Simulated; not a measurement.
# Heat capacity of CsI from its phonons

CsI in the cubic space group Fm3̄m, a = 7.454 Å. The phonons behind the curve were computed with LDA from force constants that density-functional perturbation theory gave on 2 × 2 × 2 wavevectors (a plane-wave cutoff of 420 eV and 4 × 4 × 4 k-points).

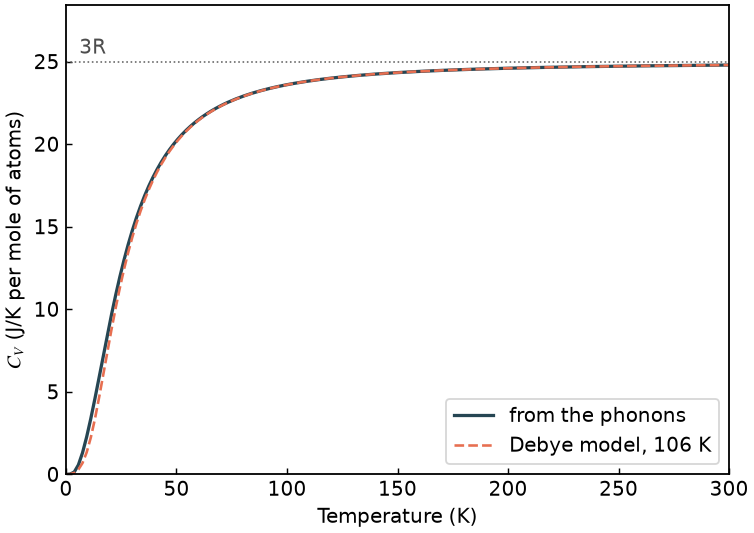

At 300 K the heat capacity is 24.8 J/K per mole of atoms, 99 % of the classical 3R = 24.9. It passes half of the classical value at 25 K. The highest phonon frequency is 93 cm⁻¹, which corresponds to 134 K: far below that temperature the stiffest modes are hardly excited. The dashed line is a Debye model with 106 K, taken from the second moment of the spectrum. It departs most near 13 K, where it is 1.2 J/K lower than the sum over the computed modes. The calculation is harmonic and at constant volume, so a measured heat capacity at constant pressure lies somewhat higher at high temperature.

CsI normally takes another structure (Pm3̄m).

Run time: 21 s on 2 threads of Intel Xeon Platinum 8375C at 2.90GHz (Ice Lake), shared host (DFPT phonons, LDA, CsI, 2 atoms, k-mesh 4×4×4, cutoff 420 eV, q-mesh 2×2×2).
